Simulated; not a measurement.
## Si2NH5OF: geometry relaxation (part 1 of 2)

Si2NH5OF, multiplicity 2, computed with UKS PBE0-D4/def2-TZVP.

Figures and captions count atoms from 1; the log counts them from 0 in places.

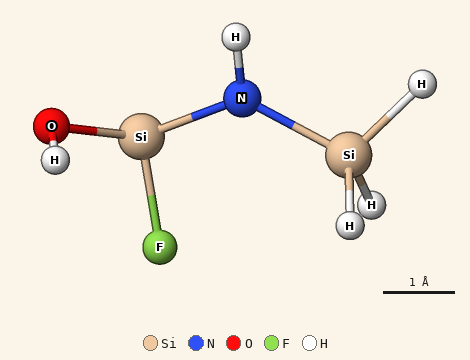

The input geometry (ball-and-stick view, seen at a tilt). Bond lengths as drawn: F–Si 1.62 Å, H–N 1.01 Å, H–O 0.96 Å, H–Si 1.49 Å, N–Si 1.73 Å and O–Si 1.65 Å.

Results in brief

```tsv
quantity	value
outcome	converged
total energy	−22084.0266 eV
mean-field energy	−22083.8270 eV
dispersion energy	−0.1996 eV
⟨S²⟩	0.752
SCF solution under orbital rotations	stable
largest force (length of the vector) at the end	0.004 eV/Å
dipole moment	2.31 D
hardware	4 CPU threads and a GPU, shared host
wall time	40 s (CPU time 59 s)
peak memory	0.95 GiB
```

Input file
```yaml
crystal:
  periodic: [false, false, false]
  atoms:
    - {symbol: Si, position_ang: [-1.044910, -1.291285, 0.052582]}
    - {symbol: N, position_ang: [-0.957347, 0.219473, 0.884297]}
    - {symbol: Si, position_ang: [0.289009, 0.814429, 1.922318]}
    - {symbol: O, position_ang: [-2.486223, -2.025888, 0.373991]}
    - {symbol: F, position_ang: [0.109130, -2.173280, 0.760903]}
    - {symbol: H, position_ang: [-1.787994, 0.789846, 0.815324]}
    - {symbol: H, position_ang: [0.182943, 2.296061, 1.991449]}
    - {symbol: H, position_ang: [0.207894, 0.278434, 3.308894]}
    - {symbol: H, position_ang: [1.621122, 0.442045, 1.378702]}
    - {symbol: H, position_ang: [-2.677870, -2.217062, 1.297795]}
basis:
  gaussian: {orbitals: def2-TZVP}
magnetization: {spin_polarized: true, initial_magnetization: 1}
hamiltonian: {xc: pbe0, dispersion: d4}
relax: {f_tol: 0.005, max_steps: 200}
```

Launched with:
```bash
dft run in.yaml --threads 4 --pin off --events-out ev --progress --plain --max-ram 66560MiB --backend cuda --devices 0, --max-vram 37GiB
```

Log
```
Functional definition: PBE0
  name "PBE0"
  cite "Adamo & Barone, J. Chem. Phys. 110, 6158 (1999) doi:10.1063/1.478522"
  cite "Perdew, Burke & Ernzerhof, Phys. Rev. Lett. 77, 3865 (1996) doi:10.1103/PhysRevLett.77.3865"
  parent pbe
  parameter a = 0.25
  parameter kappa = 0.804
  parameter beta = 0.06672455060314922
  exchange = (1 - a)*pbe_x(kappa = kappa, mu = beta*pi^2/3) + a*exact_x
  correlation = pbe_c(beta = beta)
1218 factors; their error is unknown
mean field evaluation 1: about -22072.9087 eV, gradient 5.7e1 eV
mean field evaluation 2: about -22056.0331 eV, gradient 8.3e1 eV
mean field evaluation 4: about -22083.5933 eV, gradient 5.5e0 eV
mean field evaluation 8: about -22083.6893 eV, gradient 1.1e-1 eV
mean field evaluation 16: about -22083.7740 eV, gradient 2.1e-4 eV
mean field -22083.77395576 eV, -811.5637239544 hartree, gradient 7.8e-5 eV, S^2 0.751645; 0 other end points of the search recorded, 0 dependent functions left out
the calculation of the forces begins
reference -22083.77399007 eV, -811.5637252156 hartree; 29, 28 occupied and 168, 169 virtual orbitals, 1218 factors
relax step   1: F+E_penalty+E_count = -22083.97416523 eV  Δ(F+E_penalty+E_count) = +0.000e0 eV  max|allowed force component| = 1.082e0 eV/Å  Δτ_max = 0.0000 Å  (31 SCF iters, accepted)
these checks for a lower state are left out or cut short: starts, cluster_reference, orbital_swaps, neighbouring_geometries, increment
1218 factors; their error is unknown
mean field -22083.81134400 eV, -811.5650979469 hartree, gradient 2.4e-5 eV, S^2 0.751605; 0 other end points of the search recorded, 0 dependent functions left out
[... from here on the field's lines of each further geometry are left out, up to the last ...]
relax step   2: F+E_penalty+E_count = -22084.01061662 eV  Δ(F+E_penalty+E_count) = -3.645e-2 eV  max|allowed force component| = 3.498e-1 eV/Å  Δτ_max = 0.0831 Å  (33 SCF iters, accepted)
relax step   3: F+E_penalty+E_count = -22084.01977315 eV  Δ(F+E_penalty+E_count) = -9.157e-3 eV  max|allowed force component| = 1.589e-1 eV/Å  Δτ_max = 0.0417 Å  (33 SCF iters, accepted)
relax step   4: F+E_penalty+E_count = -22084.02331823 eV  Δ(F+E_penalty+E_count) = -3.545e-3 eV  max|allowed force component| = 9.024e-2 eV/Å  Δτ_max = 0.0497 Å  (33 SCF iters, accepted)
relax step   5: F+E_penalty+E_count = -22084.02445579 eV  Δ(F+E_penalty+E_count) = -1.138e-3 eV  max|allowed force component| = 4.777e-2 eV/Å  Δτ_max = 0.0396 Å  (33 SCF iters, accepted)
relax step   6: F+E_penalty+E_count = -22084.02517210 eV  Δ(F+E_penalty+E_count) = -7.163e-4 eV  max|allowed force component| = 5.755e-2 eV/Å  Δτ_max = 0.0474 Å  (33 SCF iters, accepted)
relax step   7: F+E_penalty+E_count = -22084.02544254 eV  Δ(F+E_penalty+E_count) = -2.704e-4 eV  max|allowed force component| = 5.081e-2 eV/Å  Δτ_max = 0.0185 Å  (34 SCF iters, accepted)
relax step   8: F+E_penalty+E_count = -22084.02564456 eV  Δ(F+E_penalty+E_count) = -2.020e-4 eV  max|allowed force component| = 3.306e-2 eV/Å  Δτ_max = 0.0197 Å  (34 SCF iters, accepted)
relax step   9: F+E_penalty+E_count = -22084.02550771 eV  Δ(F+E_penalty+E_count) = +1.369e-4 eV  max|allowed force component| = 1.132e-1 eV/Å  Δτ_max = 0.0531 Å  (33 SCF iters, rejected (line search))
relax step  10: F+E_penalty+E_count = -22084.02584656 eV  Δ(F+E_penalty+E_count) = -2.020e-4 eV  max|allowed force component| = 1.422e-2 eV/Å  Δτ_max = 0.0252 Å  (34 SCF iters, accepted)
relax step  11: F+E_penalty+E_count = -22084.02593355 eV  Δ(F+E_penalty+E_count) = -8.698e-5 eV  max|allowed force component| = 2.648e-2 eV/Å  Δτ_max = 0.0294 Å  (33 SCF iters, accepted)
relax step  12: F+E_penalty+E_count = -22084.02600799 eV  Δ(F+E_penalty+E_count) = -7.444e-5 eV  max|allowed force component| = 1.507e-2 eV/Å  Δτ_max = 0.0068 Å  (27 SCF iters, accepted)
relax step  13: F+E_penalty+E_count = -22084.02611977 eV  Δ(F+E_penalty+E_count) = -1.118e-4 eV  max|allowed force component| = 1.211e-2 eV/Å  Δτ_max = 0.0207 Å  (34 SCF iters, accepted)
relax step  14: F+E_penalty+E_count = -22084.02624760 eV  Δ(F+E_penalty+E_count) = -1.278e-4 eV  max|allowed force component| = 3.760e-2 eV/Å  Δτ_max = 0.0408 Å  (33 SCF iters, accepted)
relax step  15: F+E_penalty+E_count = -22084.02633694 eV  Δ(F+E_penalty+E_count) = -8.934e-5 eV  max|allowed force component| = 3.532e-2 eV/Å  Δτ_max = 0.0233 Å  (34 SCF iters, accepted)
relax step  16: F+E_penalty+E_count = -22084.02643020 eV  Δ(F+E_penalty+E_count) = -9.326e-5 eV  max|allowed force component| = 2.025e-2 eV/Å  Δτ_max = 0.0219 Å  (34 SCF iters, accepted)
relax step  17: F+E_penalty+E_count = -22084.02649579 eV  Δ(F+E_penalty+E_count) = -6.558e-5 eV  max|allowed force component| = 1.482e-2 eV/Å  Δτ_max = 0.0188 Å  (34 SCF iters, accepted)
relax step  18: F+E_penalty+E_count = -22084.02652999 eV  Δ(F+E_penalty+E_count) = -3.421e-5 eV  max|allowed force component| = 1.184e-2 eV/Å  Δτ_max = 0.0172 Å  (33 SCF iters, accepted)
relax step  19: F+E_penalty+E_count = -22084.02655933 eV  Δ(F+E_penalty+E_count) = -2.934e-5 eV  max|allowed force component| = 8.105e-3 eV/Å  Δτ_max = 0.0092 Å  (27 SCF iters, accepted)
the calculation of the forces begins
reference -22083.82700320 eV, -811.5656734120 hartree; 29, 28 occupied and 168, 169 virtual orbitals, 1218 factors
relax step  20: F+E_penalty+E_count = -22084.02656685 eV  Δ(F+E_penalty+E_count) = -7.517e-6 eV  max|allowed force component| = 3.012e-3 eV/Å  Δτ_max = 0.0016 Å  (26 SCF iters, accepted)
1218 factors; their error is unknown
mean field evaluation 160: about -22083.8270 eV, gradient 5.8e-2 eV
```

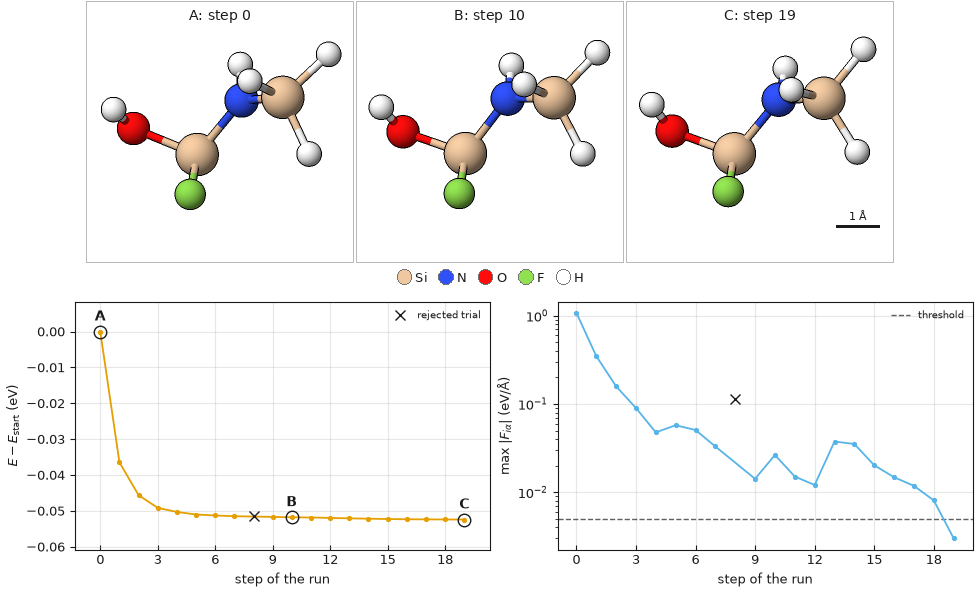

Frames of the relaxation (ball-and-stick view, seen at a tilt) above the curves, on which the letters mark them (the first geometry is step 0 here and step 1 in the log).

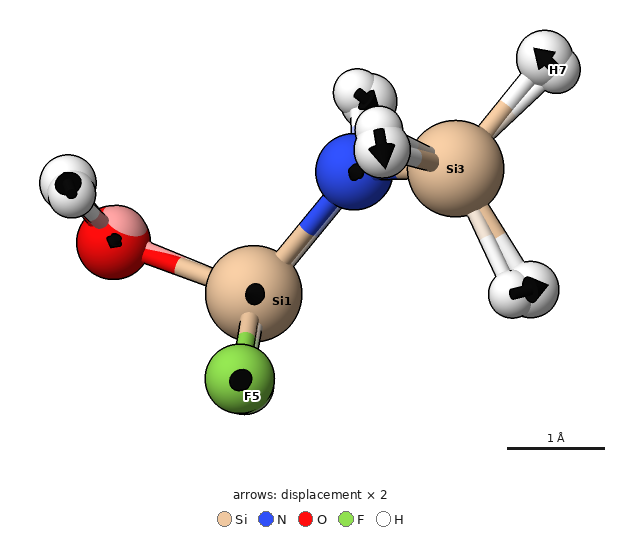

Start (faint) and end (solid) with the displacements as black arrows, magnified 2 times (ball-and-stick view, seen at a tilt). The two geometries are laid on each other by the best rigid fit. The atom that moves furthest after the best rigid fit is H9 (0.24 Å). By element the largest moves are H 0.24 Å, F 0.16 Å, Si 0.14 Å, N 0.09 Å, O 0.08 Å. Among the contacts that change: Si1–O4 1.649 → 1.634 Å, Si1–N2 1.727 → 1.713 Å, N2–Si3 1.728 → 1.741 Å, Si1–F5 1.616 → 1.605 Å. Among the angles that change: O4–Si1–F5 107.2° → 111.2°, N2–Si1–O4 109.9° → 113.0°. Over 19 geometry steps the energy falls by 0.052 eV. The largest force component goes from 1.1 to 0.003 eV/Å. The line search rejected the trial step at point 8 (counted from 0) and went back. (Atoms are counted from 1 in the order of the input.)

```
mean field -22083.82696858 eV, -811.5656721396 hartree, gradient 1.6e-5 eV, S^2 0.751597; 1 other end points of the search recorded, 0 dependent functions left out
the calculation of the forces begins
reference -22083.82700320 eV, -811.5656734120 hartree; 29, 28 occupied and 168, 169 virtual orbitals, 1218 factors
Total energy: -22084.02660147 eV, -811.5730085132 hartree
Atom 0 at    -1.031100    -1.351969     0.178691 Å, force     0.001476    -0.002131    -0.000525 eV/Å
Atom 1 at    -0.974808     0.170946     0.960315 Å, force     0.001709     0.000805     0.002311 eV/Å
Atom 2 at     0.323900     0.821356     1.920497 Å, force    -0.002187     0.001583    -0.003012 eV/Å
Atom 3 at    -2.484961    -2.085300     0.315361 Å, force    -0.000434    -0.000469     0.000502 eV/Å
Atom 4 at     0.113355    -2.190014     0.930420 Å, force    -0.000732     0.000748    -0.001406 eV/Å
Atom 5 at    -1.688921     0.831838     0.689155 Å, force    -0.001055    -0.000482    -0.001033 eV/Å
Atom 6 at     0.048686     2.271309     2.090075 Å, force    -0.000253     0.001157     0.001469 eV/Å
Atom 7 at     0.384873     0.175627     3.256212 Å, force     0.000972    -0.000369     0.000613 eV/Å
Atom 8 at     1.636765     0.639842     1.251961 Å, force     0.001592    -0.001161     0.001029 eV/Å
Atom 9 at    -2.872034    -2.150861     1.193568 Å, force    -0.001088     0.000320     0.000052 eV/Å
Dipole moment:    -0.302854     0.335774     0.165686 e Å
```

Trajectory as extended XYZ (Å, eV, eV/Å), 20 frames, from step=1 to step=20
```
10
Properties=species:S:1:pos:R:3:forces:R:3 step=1 energy=-22083.97416
Si   -1.0449   -1.2913    0.0526   -0.2887  -0.2103   1.0822
N    -0.9573    0.2195    0.8843   -0.1123  -0.3011  -0.2965
Si    0.2890    0.8144    1.9223    0.3898   0.0970   0.0978
O    -2.4862   -2.0259    0.3740    0.1863   0.1385  -0.3674
F     0.1091   -2.1733    0.7609   -0.0350   0.2280  -0.3414
H    -1.7880    0.7898    0.8153   -0.0078   0.0360  -0.0691
H     0.1829    2.2961    1.9914   -0.0513  -0.0178  -0.0084
H     0.2079    0.2784    3.3089   -0.0703  -0.0051  -0.0176
H     1.6211    0.4420    1.3787   -0.0692   0.0013  -0.0168
H    -2.6779   -2.2171    1.2978    0.0585   0.0334  -0.0630
10
Properties=species:S:1:pos:R:3:forces:R:3 step=2 energy=-22084.01062
Si   -1.0570   -1.2916    0.1044   -0.1330  -0.1723   0.3498
N    -0.9603    0.2188    0.9234   -0.1489  -0.2708  -0.1614
Si    0.3135    0.8305    1.9247    0.1271   0.0453   0.1273
O    -2.5016   -2.0439    0.3428    0.2368   0.1681  -0.0780
F     0.1157   -2.1850    0.7594   -0.1194   0.2294  -0.1312
H    -1.7737    0.8113    0.8219    0.0490  -0.0086  -0.0345
H     0.1870    2.3106    1.9828    0.0001  -0.0117  -0.0285
H     0.2213    0.3060    3.3146    0.0295   0.0046  -0.0068
H     1.6315    0.4480    1.3601   -0.0321   0.0101   0.0017
H    -2.7207   -2.2719    1.2523   -0.0091   0.0059  -0.0385
10
Properties=species:S:1:pos:R:3:forces:R:3 step=3 energy=-22084.01977
Si   -1.0628   -1.2905    0.1272   -0.0462  -0.1589  -0.0206
N    -0.9718    0.2079    0.9503   -0.0861  -0.0342   0.0374
Si    0.3187    0.8331    1.9332    0.0142  -0.0001   0.0115
O    -2.5043   -2.0500    0.3225    0.1471   0.0898   0.0513
F     0.1186   -2.1744    0.7678   -0.0688   0.1143  -0.0222
H    -1.7684    0.8173    0.8162    0.0690  -0.0160  -0.0001
H     0.1899    2.3132    1.9665   -0.0089  -0.0105   0.0002
H     0.2519    0.3181    3.3276    0.0107   0.0166  -0.0096
H     1.6272    0.4502    1.3514    0.0011  -0.0021  -0.0038
H    -2.7433   -2.2920    1.2236   -0.0322   0.0012  -0.0441
10
Properties=species:S:1:pos:R:3:forces:R:3 step=4 energy=-22084.02332
Si   -1.0622   -1.2888    0.1358   -0.0341  -0.0902   0.0050
N    -0.9894    0.1910    0.9936   -0.0136  -0.0023  -0.0191
Si    0.3222    0.8346    1.9368    0.0036  -0.0227   0.0166
O    -2.5011   -2.0532    0.3021    0.0783   0.0332   0.0179
F     0.1169   -2.1706    0.7783   -0.0276   0.0526  -0.0095
H    -1.7580    0.8234    0.8188    0.0027   0.0036   0.0132
H     0.1870    2.3138    1.9505   -0.0027   0.0049  -0.0041
H     0.2801    0.3409    3.3383    0.0165   0.0075   0.0064
H     1.6221    0.4464    1.3382   -0.0002   0.0056  -0.0020
H    -2.7619   -2.3046    1.1939   -0.0230   0.0080  -0.0245
```

Hardware used: one NVIDIA H100 GPU, with 4 threads of AMD EPYC 7R13. The machine and GPU were shared, and the program was a development build.
